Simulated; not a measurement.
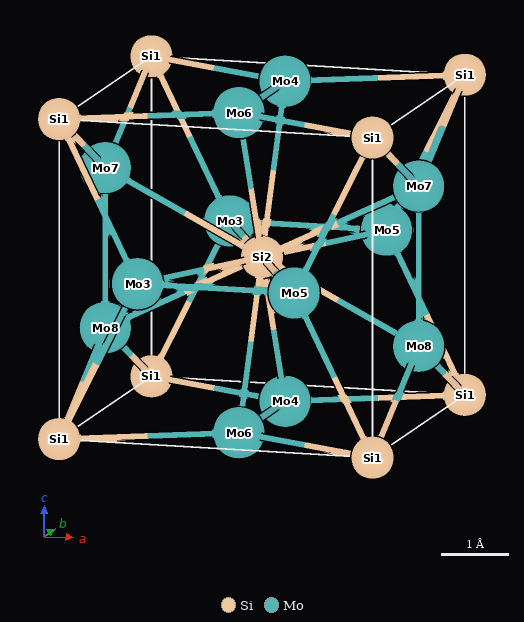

*The structure as given in the input (ball-and-stick view of the cell of the calculation, seen slightly off an axis; atoms are numbered from 1 in the order of the input).*

Near neighbours in the crystal (not all of them lie inside the picture): Si has 12 Mo at 2.74 Å; Mo has 2 Mo at 2.45 Å and 4 Si at 2.74 Å.

# Run report: Mo$_{3}$Si, geometry relaxation (part 1 of 2)

System: Mo$_{3}$Si (8 atoms in the cell).
Method: DFT r2SCAN, scalar-relativistic, plane waves, PAW, no spin polarisation.

The structure derives from an entry of the Crystallography Open Database. Figures and captions count atoms from 1; the log counts them from 0 in places.

Log:
```
Engine: dft, aarch64-unknown-linux-gnu
Pseudopotentials: kind: paw
Pseudopotential: Si, paw, valence charge 4, recommended cutoff 500 eV (meta_gga), Si.paw
Pseudopotential: Mo, paw, valence charge 14, recommended cutoff 500 eV (meta_gga), Mo.paw
Functional definition: r2SCAN
  parameter k0 = 0.174
  parameter k1 = 0.065
  parameter a1 = 4.9479
  exchange = r2scan_x(k0 = k0, k1 = k1, a1 = a1)
  correlation = r2scan_c
Crystal: 8 atoms, lattice volume = 118.114 Å³
Basis set: ecut = 500 eV, 2969 PW (Γ), exchange–correlation on 144×144×144 points (64 copies of the dense FFT grid, shifted against one another)
Bands: 56, of which v1, the nominal top of the filled ones, is band 46 counted from 1 (45 counted from 0)
Symmetry: 48 space group operations
Space group: Pm-3n (ITA 223), of the structure as read, at distance tolerance 4.9e-5 Å
k-points: 35 of 512
Non-local potential: Si, projectors of the file, l = 0: 2, l = 1: 2, l = 2: 2
Non-local potential: Mo, projectors of the file, l = 0: 3, l = 1: 2, l = 2: 2, l = 3: 1
PAW form: soft (Blöchl's): semilocal exchange-correlation on the pseudo side does not see the compensation charge
PAW frozen core: Si, regenerated for the run's functional (the file was generated under x = pbe(κ = 0.804, μ = 0.2195149727645171), c = pbe(β = 0.06672455060314922))
PAW frozen core: Mo, regenerated for the run's functional (the file was generated under x = pbe(κ = 0.804, μ = 0.2195149727645171), c = pbe(β = 0.06672455060314922))
PAW one-centre angular grid: Si, 302 points (default); XC on 160 Gauss nodes
PAW one-centre angular grid: Mo, 590 points (default); XC on 160 Gauss nodes
Initial density: superposition of atomic densities (neutral atoms: chi_scale 0, normalization atom), corrected by the library's trained network
Initial wavefunctions: pseudopotential atomic-orbital guess
Functional: x = r2scan, c = r2scan; τ floored in thin density (d = 2e-4 eV/Å³)
SCF iter   1: F=—  HF=-31086.318080 eV  |F-HF|=—  |Δ(HF+E_count)|=         —  Δρ=1.03e-2  dr2=7.70e-2  dr2_τ=1.16e-1  ethr=1.77e-3  ⟨swp⟩=5.4  Hψ=6881  notcnv=0
preconditioner: auto → Kerker (q_TF=auto, 2.617 Å⁻¹)  [metal: Δε(μ)=0.024 eV  Ē_g=5.556 eV  σ=0.100 eV  W_gap=0.14  n_scr=32 (ndim 8)  ℏωp=22.7 eV  f_vac=0.000  D(μ)=4.38/eV (n_scr^D=32)]
SCF iter   2: F=—  HF=-31086.348496 eV  |F-HF|=—  |Δ(HF+E_count)|=   3.04e-2  Δρ=5.77e-3  dr2=2.16e-2  dr2_τ=8.74e-4  ethr=8.37e-5  ⟨swp⟩=2.2  Hψ=3234  notcnv=0  defer=1
SCF iter   3: F=—  HF=-31086.347858 eV  |F-HF|=—  |Δ(HF+E_count)|=   6.38e-4  Δρ=8.28e-4  dr2=5.64e-4  dr2_τ=2.00e-5  ethr=2.34e-5  ⟨swp⟩=2.3  Hψ=3259  notcnv=0  defer=1
SCF iter   4: F=—  HF=-31086.347962 eV  |F-HF|=—  |Δ(HF+E_count)|=   1.04e-4  Δρ=1.80e-4  dr2=3.10e-5  dr2_τ=1.27e-6  ethr=6.13e-7  ⟨swp⟩=2.0  Hψ=2637  notcnv=0  defer=1
SCF iter   5: F=—  HF=-31086.347965 eV  |F-HF|=—  |Δ(HF+E_count)|=   3.03e-6  Δρ=2.56e-5  dr2=6.33e-7  dr2_τ=3.09e-8  ethr=3.37e-8  ⟨swp⟩=2.0  Hψ=2643  notcnv=0  defer=1
SCF iter   6: F=-31086.347965 eV  HF=-31086.347965 eV  |F-HF|=3.08e-9  |Δ(HF+E_count)|=   1.09e-8  Δρ=3.97e-6  dr2=1.45e-8  dr2_τ=4.62e-9  ethr=1.09e-10  ⟨swp⟩=12.9  Hψ=13294  notcnv=0
SCF 1 converged in 6 iterations: F = -31086.347965 eV  dr2 = 1.45e-8
  greatest PAW one-centre occupation: 0.997 electrons in one spin orbital (limit 2), on the Mo atom at site 4 (counted from 0), in its partial waves of l = 0
relax step   1: F+E_penalty+E_count = -31086.34796514 eV  Δ(F+E_penalty+E_count) = +0.000e0 eV  max|allowed force component| = 9.396e-18 eV/Å  Δτ_max = 0.0000 Å  P = -3.386 GPa  Ω = 118.114 Å³  (6 SCF iters, dr2 threshold 1.00e-7 eV, accepted)
Crystal: 8 atoms, lattice volume = 114.515 Å³
Basis set: ecut = 500 eV, 2945 PW (Γ), exchange–correlation on 144×144×144 points (64 copies of the dense FFT grid, shifted against one another)
Initial density: handed on by an earlier stage of this run
Initial wavefunctions: those handed on with the density
iter 1 solved again at ethr=2.89e-6 eV; its pass at ethr=3.10e-3 eV (dr2=2.66e-3 eV) is discarded
SCF iter   1: F=—  HF=-31086.203084 eV  |F-HF|=—  |Δ(HF+E_count)|=         —  Δρ=1.44e-3  dr2=2.59e-3  dr2_τ=1.03e-1  ethr=2.89e-6  ⟨swp⟩=3.0  Hψ=10332  notcnv=0
preconditioner: auto → Kerker (q_TF=auto, 2.631 Å⁻¹)  [metal: Δε(μ)=0.015 eV  Ē_g=5.716 eV  σ=0.100 eV  W_gap=0.08  n_scr=32 (ndim 8)  ℏωp=23.0 eV  f_vac=0.000  D(μ)=4.10/eV (n_scr^D=26)]
SCF iter   2: F=—  HF=-31086.334743 eV  |F-HF|=—  |Δ(HF+E_count)|=   1.32e-1  Δρ=1.22e-3  dr2=1.62e-3  dr2_τ=9.81e-5  ethr=2.81e-6  ⟨swp⟩=2.0  Hψ=3591  notcnv=0
SCF iter   3: F=—  HF=-31086.335081 eV  |F-HF|=—  |Δ(HF+E_count)|=   3.38e-4  Δρ=2.71e-4  dr2=8.24e-5  dr2_τ=3.01e-5  ethr=1.76e-6  ⟨swp⟩=2.0  Hψ=2726  notcnv=0
SCF iter   4: F=—  HF=-31086.335098 eV  |F-HF|=—  |Δ(HF+E_count)|=   1.78e-5  Δρ=3.36e-5  dr2=7.42e-7  dr2_τ=2.09e-7  ethr=8.70e-10  ⟨swp⟩=9.8  Hψ=15664  notcnv=0
SCF iter   5: F=-31086.335098 eV  HF=-31086.335098 eV  |F-HF|=1.39e-8  |Δ(HF+E_count)|=   8.08e-8  Δρ=1.08e-5  dr2=1.24e-7  dr2_τ=9.94e-9  ethr=8.07e-10  ⟨swp⟩=6.2  Hψ=12670  notcnv=0
SCF 2 converged in 5 iterations: F = -31086.335098 eV  dr2 = 1.24e-7
  greatest PAW one-centre occupation: 0.997 electrons in one spin orbital (limit 2), on the Mo atom at site 5 (counted from 0), in its partial waves of l = 0
relax step   2: F+E_penalty+E_count = -31086.33509843 eV  Δ(F+E_penalty+E_count) = +1.287e-2 eV  max|allowed force component| = 3.000e-17 eV/Å  Δτ_max = 0.0000 Å  P = +4.891 GPa  Ω = 114.515 Å³  energy of the carried Pulay correction = +1.510e-3 eV  (5 SCF iters, dr2 threshold 8.00e-7 eV, rejected (line search))
Crystal: 8 atoms, lattice volume = 116.615 Å³
iter 1 solved again at ethr=9.06e-7 eV; its pass at ethr=3.10e-3 eV (dr2=8.34e-4 eV) is discarded
SCF iter   1: F=—  HF=-31086.314682 eV  |F-HF|=—  |Δ(HF+E_count)|=         —  Δρ=8.37e-4  dr2=8.70e-4  dr2_τ=3.64e-2  ethr=9.06e-7  ⟨swp⟩=2.3  Hψ=10104  notcnv=0
preconditioner: auto → Kerker (q_TF=auto, 2.623 Å⁻¹)  [metal: Δε(μ)=0.015 eV  Ē_g=5.590 eV  σ=0.100 eV  W_gap=0.08  n_scr=32 (ndim 8)  ℏωp=22.8 eV  f_vac=0.000  D(μ)=4.30/eV (n_scr^D=32)]
SCF iter   2: F=—  HF=-31086.364983 eV  |F-HF|=—  |Δ(HF+E_count)|=   5.03e-2  Δρ=7.53e-4  dr2=6.34e-4  dr2_τ=4.32e-5  ethr=9.06e-7  ⟨swp⟩=2.0  Hψ=3591  notcnv=0
SCF iter   3: F=—  HF=-31086.365055 eV  |F-HF|=—  |Δ(HF+E_count)|=   7.19e-5  Δρ=3.36e-4  dr2=1.19e-4  dr2_τ=1.19e-5  ethr=6.89e-7  ⟨swp⟩=2.0  Hψ=2437  notcnv=0
SCF iter   4: F=—  HF=-31086.365076 eV  |F-HF|=—  |Δ(HF+E_count)|=   2.05e-5  Δρ=6.53e-5  dr2=3.58e-6  dr2_τ=2.25e-7  ethr=1.30e-7  ⟨swp⟩=2.0  Hψ=2729  notcnv=0
SCF iter   5: F=—  HF=-31086.365081 eV  |F-HF|=—  |Δ(HF+E_count)|=   5.66e-6  Δρ=2.04e-5  dr2=3.65e-7  dr2_τ=1.99e-8  ethr=3.89e-9  ⟨swp⟩=2.1  Hψ=3370  notcnv=0
SCF iter   6: F=—  HF=-31086.365081 eV  |F-HF|=—  |Δ(HF+E_count)|=   1.13e-7  Δρ=3.47e-6  dr2=1.21e-8  dr2_τ=7.24e-9  ethr=3.97e-10  ⟨swp⟩=2.0  Hψ=2771  notcnv=0
SCF iter   7: F=—  HF=-31086.365081 eV  |F-HF|=—  |Δ(HF+E_count)|=   4.54e-9  Δρ=3.60e-6  dr2=1.35e-8  dr2_τ=5.09e-10  ethr=1.32e-11  ⟨swp⟩=2.2  Hψ=3189  notcnv=0
SCF iter   8: F=—  HF=-31086.365081 eV  |F-HF|=—  |Δ(HF+E_count)|=   1.11e-9  Δρ=1.10e-6  dr2=1.36e-9  dr2_τ=4.79e-11  ethr=1.32e-11  ⟨swp⟩=2.0  Hψ=2723  notcnv=0
SCF iter   9: F=-31086.365081 eV  HF=-31086.365081 eV  |F-HF|=7.28e-12  |Δ(HF+E_count)|=  1.24e-10  Δρ=1.20e-7  dr2=1.11e-11  dr2_τ=3.29e-12  ethr=1.00e-12  ⟨swp⟩=4.5  Hψ=9812  notcnv=0
the search or the solves at the SCF's close seem to have found levels that the self-consistency loop had missed (the run counts 1). By its estimate they hold under 1e-12 electrons; where the run keeps them, the occupations were computed again with them
SCF 3 converged in 9 iterations: F = -31086.365081 eV  dr2 = 1.11e-11
relax step   3: F+E_penalty+E_count = -31086.36508145 eV  Δ(F+E_penalty+E_count) = -1.712e-2 eV  max|allowed force component| = 1.634e-17 eV/Å  Δτ_max = 0.0000 Å  P = -0.101 GPa  Ω = 116.615 Å³  energy of the carried Pulay correction = +6.233e-4 eV  (9 SCF iters, accepted)
Crystal: 8 atoms, lattice volume = 116.570 Å³
iter 1 solved again at ethr=7.45e-10 eV; its pass at ethr=3.10e-3 eV (dr2=6.86e-7 eV) is discarded
SCF iter   1: F=—  HF=-31086.365093 eV  |F-HF|=—  |Δ(HF+E_count)|=         —  Δρ=1.76e-5  dr2=3.89e-7  dr2_τ=1.59e-5  ethr=7.45e-10  ⟨swp⟩=3.4  Hψ=9974  notcnv=0
preconditioner: auto → Kerker (q_TF=auto, 2.623 Å⁻¹)  [metal: Δε(μ)=0.010 eV  Ē_g=5.603 eV  σ=0.100 eV  W_gap=0.05  n_scr=32 (ndim 8)  ℏωp=22.8 eV  f_vac=0.000  D(μ)=4.28/eV (n_scr^D=32)]
SCF iter   2: F=—  HF=-31086.365114 eV  |F-HF|=—  |Δ(HF+E_count)|=   2.16e-5  Δρ=1.54e-5  dr2=2.64e-7  dr2_τ=1.73e-8  ethr=4.23e-10  ⟨swp⟩=2.0  Hψ=3591  notcnv=0
SCF iter   3: F=—  HF=-31086.365114 eV  |F-HF|=—  |Δ(HF+E_count)|=   3.91e-8  Δρ=6.11e-6  dr2=3.88e-8  dr2_τ=4.63e-9  ethr=2.87e-10  ⟨swp⟩=2.1  Hψ=2598  notcnv=0
SCF iter   4: F=-31086.365114 eV  HF=-31086.365114 eV  |F-HF|=7.28e-12  |Δ(HF+E_count)|=   8.19e-9  Δρ=1.53e-6  dr2=2.16e-9  dr2_τ=1.46e-10  ethr=2.79e-11  ⟨swp⟩=7.2  Hψ=10805  notcnv=0
SCF 4 converged in 4 iterations: F = -31086.365114 eV  dr2 = 2.16e-9
relax step   4: F+E_penalty+E_count = -31086.36511423 eV  Δ(F+E_penalty+E_count) = -3.278e-5 eV  max|allowed force component| = 2.458e-17 eV/Å  Δτ_max = 0.0000 Å  P = -0.000 GPa  Ω = 116.570 Å³  energy of the carried Pulay correction = +6.420e-4 eV  (4 SCF iters, dr2 threshold 2.57e-8 eV, accepted)
Initial wavefunctions: pseudopotential atomic-orbital guess (no wavefunctions were taken with the density)
iter 1 solved again at ethr=2.15e-8 eV; its pass at ethr=3.10e-3 eV (dr2=1.97e-5 eV) is discarded
SCF iter   1: F=—  HF=-31086.364502 eV  |F-HF|=—  |Δ(HF+E_count)|=         —  Δρ=3.52e-5  dr2=1.59e-7  dr2_τ=1.78e-6  ethr=2.15e-8  ⟨swp⟩=4.1  Hψ=12651  notcnv=0
SCF iter   2: F=—  HF=-31086.364504 eV  |F-HF|=—  |Δ(HF+E_count)|=   1.16e-6  Δρ=1.87e-5  dr2=4.56e-8  dr2_τ=5.30e-8  ethr=1.73e-10  ⟨swp⟩=2.7  Hψ=3578  notcnv=0
SCF iter   3: F=—  HF=-31086.364504 eV  |F-HF|=—  |Δ(HF+E_count)|=   5.23e-8  Δρ=1.02e-6  dr2=2.99e-10  dr2_τ=2.66e-10  ethr=4.96e-11  ⟨swp⟩=2.3  Hψ=3652  notcnv=0
SCF iter   4: F=-31086.364504 eV  HF=-31086.364504 eV  |F-HF|=3.27e-11  |Δ(HF+E_count)|=  4.58e-10  Δρ=3.20e-7  dr2=4.97e-11  dr2_τ=9.61e-12  ethr=1.00e-12  ⟨swp⟩=7.8  Hψ=9829  notcnv=0
SCF 5 converged in 4 iterations: F = -31086.364504 eV  dr2 = 4.97e-11
relax step   5: F+E_penalty+E_count = -31086.36450355 eV  Δ(F+E_penalty+E_count) = +6.107e-4 eV  max|allowed force component| = 3.469e-17 eV/Å  Δτ_max = 0.0000 Å  P = -0.002 GPa  Ω = 116.570 Å³  stress off target by 2.50e-3 GPa  SCF on the basis re-selected at this cell (its energy is not comparable with the rows above)  (4 SCF iters)
```

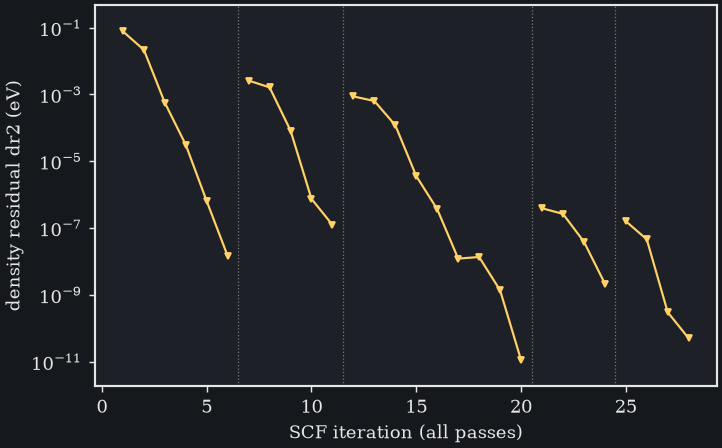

*Convergence of the self-consistent field: density residual dr2 against the SCF iteration. The dotted lines part the SCF passes of the relaxation: geometry steps, rejected trials and re-solves on a re-selected basis.*

The 5 passes take 4 to 9 iterations each, 28 in all.

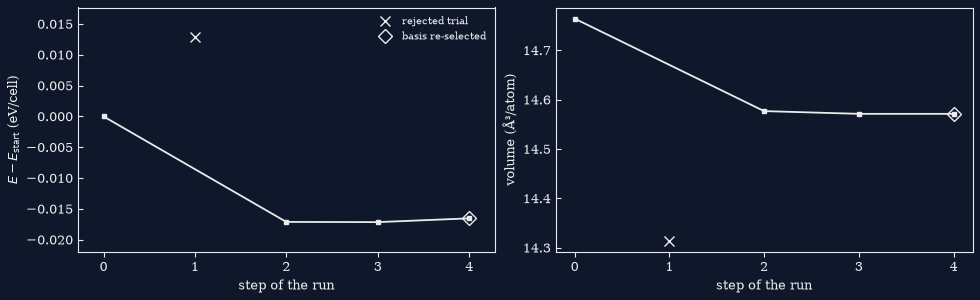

*Progress of the relaxation, step by step (the first geometry is step 0 here and step 1 in the log).*

The atoms keep their places relative to the cell (all moves are under 0.005 Å). Cell: a = b = c 4.906 → 4.885 Å (−0.4 %). Volume −1.3 %. Distances before and after: Si1–Mo3 2.743 → 2.731 Å, Mo3–Mo5 2.453 → 2.442 Å. The space group stays Pm-3n (No. 223). Over 3 geometry steps the energy falls by 17.1 meV per cell of the calculation. All forces vanish by symmetry, so only the cell relaxes. The pressure goes from −3.39 to 0.00 GPa. The line search rejected the trial step at point 1 (counted from 0) and went back. A last SCF at the same geometry on a re-selected plane-wave basis shifts the energy by +0.6 meV per cell of the calculation. (Atoms are counted from 1 in the order of the input.)

```
basis re-selected at this cell: Δ(F+E_penalty+E_count) = +6.107e-4 eV, ΔP = -0.002 GPa vs the last step (what re-selecting the basis moved, of the pressure what is left beyond the Pulay correction that the steps carried, after the strain that the cell walked since its last selection, with what the two solves' SCF thresholds leave and, on support functions, any second-order correction that the steps lacked; it is no measure of the basis error at this ecutwfc). This SCF's stress stands 2.50e-3 GPa from its target on what of the cell is left free (relax.cell.stress_tol is 5.00e-2 GPa) and its largest allowed force component is 3.47e-17 eV/Å (relax.f_tol is 5.00e-3 eV/Å): within both
SCF converged after 4 iterations
Free energy (F): -31086.364504 eV
Harris-Foulkes:  -31086.364504 eV  (|F-HF|=3.27e-11)
Internal energy: -31086.343121 eV  (E = F + TS)
E sigma→0 (E₀):  -31086.353812 eV
Entropy (-TS):   -0.021383 eV (-2.673 meV/atom)
Fermi energy:    19.808103 eV
--- Per-component energies (eV) ---
  E_band       = -417.661455
  E_kinetic    = 2740.060540
  E_local      = -5490.640142  (includes V_loc(G=0)·N_el)
  E_nonlocal   = 904.385283
  E_hartree    = 1922.404881
  E_xc         = -1180.671912
  E_vxc        = -1647.751984  (∫ρ·V_xc dr)
  E_paw        = -20344.447231  (= ΣΔE_a)
  E_vpaw       = -875.164639  (= ΣTr[D̂ρ^β])
  E_aug_tail   = -0.000015  (compensation charges beyond the density's cutoff)
  E_vtau       = 106.640264  (kinetic-family band-sum trace: ∫τ·v_τ [+ j·A + Jᵃ·Aᵃ] dr)
  E_ewald      = -9635.954436
  E_core_change = -1.480088  (= ΣΔE_core)
  E_smearing   = -0.021383  (= −TS)
  E_closure    = 0.000000  (closes the sum)
  Σ components = -31086.364504   (vs F -31086.364504, Δ=0.00e0)
```

The r2SCAN cell relaxation behind this (8 atoms in its input) took 2.7 min of wall time on 2 threads of Arm Neoverse N1, with a peak memory of 0.71 GiB. Command: `dft run input.yaml --threads 2 --pin off --max-ram 5120MiB --backend cpu --events-out ev --progress --plain --runs-dir out`. The host was shared with other jobs. The program was a development build.
